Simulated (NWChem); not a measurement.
# H2CO (formaldehyde): PBE0/aug-cc-pVDZ

Aim: the vertical ionisation energy of H2CO (formaldehyde) at PBE0/aug-cc-pVDZ, from 2 runs. 

Program for the calculation: NWChem 7.3.0.

**Experimental background.**

From NIST CCCBDB, for the gas: vertical ionisation energy 10.88 eV; dipole moment 2.33 D.

The results are compared with them further down.

### 1 The structure to begin with

H2CO: 4 atoms, total charge 0, spin state singlet. SMILES: `C=O`. The coordinates come from a PBE0-D4/def2-TZVP relaxation.

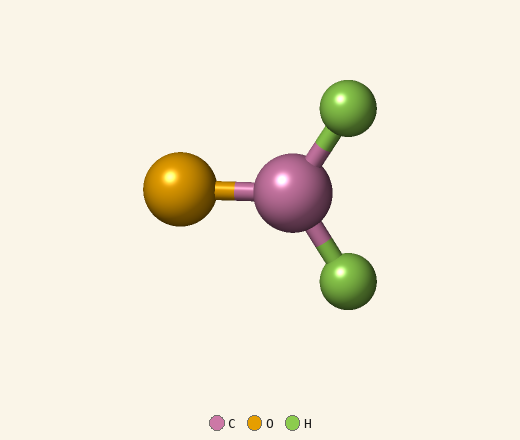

Viewed from a chosen angle; carbon pink, oxygen amber, hydrogen green.

### 2 A single-point energy at PBE0/aug-cc-pVDZ

The input, ch2o.nw:

```
start ch2o
title "CH2O"
memory stack 880 mb heap 220 mb global 1100 mb
geometry units atomic noautosym nocenter noautoz
  C     -0.00529123    -0.00415740    -0.00623610
  O      1.30769048     1.02876690     1.51423754
  H     -1.02952279     1.05767971    -1.49382850
  H     -0.27268748    -2.08228922    -0.01417295
end
basis spherical bse
  * library aug-cc-pVDZ
end
dft
  xc pbe0
  grid fine
  convergence energy 1e-08
  maxiter 100
  mulliken
  noprint "final vectors analysis"
end
task dft energy
```

Command:

```sh
nwchem ch2o.nw > ch2o.out
```

The log of the run:

```text
[...]
          Wavefunction type:  closed shell.
          No. of atoms     :     4
          No. of electrons :    16
[...]
          Charge           :     0
          Spin multiplicity:     1
[...]
          AO basis - number of functions:    64
[...]
              XC Information
              --------------
                         PBE0 Method XC Functional
                     Hartree-Fock (Exact) Exchange  0.250
          PerdewBurkeErnzerhof Exchange Functional  0.750
            Perdew 1991 LDA Correlation Functional  1.000 local
           PerdewBurkeErnz. Correlation Functional  1.000 non-local
[...]
 d= 0,ls=0.0,diis     1   -114.3020661956 -1.46D+02  2.12D-02  7.02D-01     0.6
[...]
 d= 0,ls=0.0,diis     8   -114.3878040096  4.61D-09  1.68D-06  6.63D-08     3.8
         Total DFT energy =     -114.387804009574
      One electron energy =     -217.683273109640
           Coulomb energy =       86.406816887937
    Exchange-Corr. energy =      -14.569420998316
 Nuclear repulsion energy =       31.458073210445
[...]
      Total Density - Mulliken Population Analysis
     ---------------------------------------------
    Atom       Charge   Shell Charges
 -----------   ------   -------------------------------------------------------
    1 C    6     5.30   2.02  0.69  0.31 -0.03  1.98  0.23 -0.00  0.13 -0.03
    2 O    8     8.38   2.01  0.85  0.98  0.12  2.80  1.51  0.06  0.02  0.03
    3 H    1     1.16   0.77  0.39  0.01  0.03 -0.03
    4 H    1     1.16   0.77  0.39  0.01  0.03 -0.03
[...]
```

Run time: 4.5 s. Hardware: 1 thread of Intel Xeon Platinum 8488C (Sapphire Rapids), shared host; peak memory 0.11 GiB.

### 3 The doublet cation at the same level

The input, ch2o.nw:

```
start ch2o
memory stack 880 mb heap 220 mb global 1100 mb
charge 1

geometry units angstrom noautosym nocenter noautoz
  C    -0.002800   -0.002200   -0.003300
  O     0.692000    0.544400    0.801300
  H    -0.544800    0.559700   -0.790500
  H    -0.144300   -1.101900   -0.007500
end

basis spherical bse
  * library aug-cc-pVDZ
end

dft
  xc pbe0
  mult 2
  grid fine
  convergence energy 1e-08
  iterations 100
  mulliken
  print low
end

task dft
```

Command:

```sh
nwchem ch2o.nw > ch2o.out
```

The log of the run:

```text
[...]
 d= 0,ls=0.0,diis     1   -113.6674995563 -1.45D+02  1.75D-02  6.64D-01     0.8
[...]
 d= 0,ls=0.0,diis    12   -113.9925694148 -3.74D-09  4.43D-07  5.94D-10     8.1
[...]
         Total DFT energy =     -113.992569414779
      One electron energy =     -211.665143237294
           Coulomb energy =       80.421473590615
    Exchange-Corr. energy =      -14.206975233133
 Nuclear repulsion energy =       31.458075465033
[...]
      Total Density - Mulliken Population Analysis
     ---------------------------------------------
    Atom       Charge   Shell Charges
 -----------   ------   -------------------------------------------------------
    1 C    6     5.17   2.02  0.72  0.34 -0.02  1.96  0.13 -0.00  0.09 -0.07
    2 O    8     7.96   2.01  0.90  1.00  0.07  2.67  1.26 -0.01  0.02  0.04
    3 H    1     0.93   0.68  0.24  0.00  0.03 -0.03
    4 H    1     0.93   0.68  0.24  0.00  0.03 -0.03
[...]
      <S2> =      0.7596 (Exact =     0.7500)
[...]
```

Run time: 9 s. Hardware: 1 thread of Intel Xeon Platinum 8488C (Sapphire Rapids), shared host; peak memory 0.11 GiB.

### 4 Results

Level: PBE0/aug-cc-pVDZ.

| quantity | value |
| --- | --- |
| singlet H2CO: total energy | -114.38780 Eh |
| singlet H2CO: dipole moment | 2.36 D |
| doublet cation: total energy | -113.99257 Eh |
| doublet cation: ⟨S²⟩ | 0.760 |
| vertical ionisation energy (to the doublet cation) | 10.755 eV |

What this shows: The vertical ionisation energy comes to 10.75 eV (1038 kJ/mol). The measured vertical value is 10.88 eV (NIST CCCBDB): this level is 0.13 eV (1.1 %) too low. At PBE0/aug-cc-pVDZ: The measured dipole moment is 2.33 D (NIST CCCBDB); the computed value is 0.03 D (1.3 %) too high.
